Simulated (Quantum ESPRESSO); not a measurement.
# ZnO: infrared lines

Zincite (ZnO, space group P6₃mc, No. 186), a = 3.181 Å and c = 5.144 Å. The modes were computed with LDA in Quantum ESPRESSO (a plane-wave cutoff of 680 eV and 9 × 9 × 6 k-points), at the computed lattice constants. Each line is drawn with a width of 12 cm⁻¹, chosen for the plot; the lines are those of transverse modes, and the longitudinal ones of polar modes lie higher.

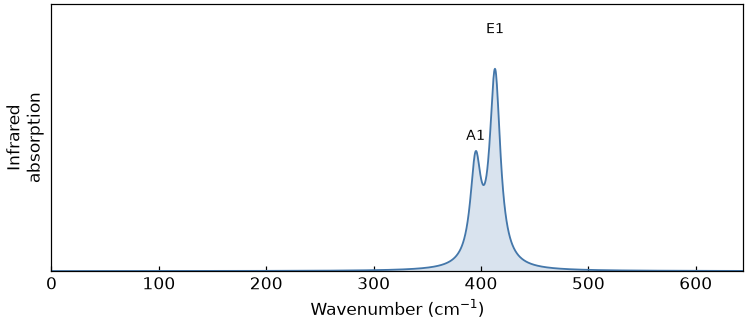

The primitive cell has four atoms, so there are 9 optical modes at the zone centre; they fall on six frequencies. In the infrared spectrum the E1 mode at 413.1 cm⁻¹ is the strongest.

| frequency (cm⁻¹) | modes | infrared (strongest = 100) |
| --- | --- | --- |
| 90.1 | 2 | 0 |
| 262.7 | 1 | 0 |
| 395.0 | 1 | 52 |
| 413.1 | 2 | 100 |
| 446.3 | 2 | 0 |
| 557.5 | 1 | 0 |

Wall times in the study that this comes from, which may hold more runs than are used here (LDA, ZnO, 4 atoms, k-mesh 9×9×6, cutoff 50 Ry), on shared hosts:

| program | run | hardware | wall time |
| --- | --- | --- | --- |
| Quantum ESPRESSO's pw.x | SCF | 4 MPI ranks of Arm Neoverse V1 | 19 s |
| Quantum ESPRESSO's ph.x | phonons by linear response | 4 MPI ranks of Arm Neoverse V1 | 9.7 min |
| Quantum ESPRESSO's dynmat.x | zone-centre modes, IR and Raman | 1 thread of Arm Neoverse V1 | 0.46 s |

Each time is that of one step. Some steps read the files of earlier runs, which need not all be listed here.

[This study's Quantum ESPRESSO runs used version 7.5.]
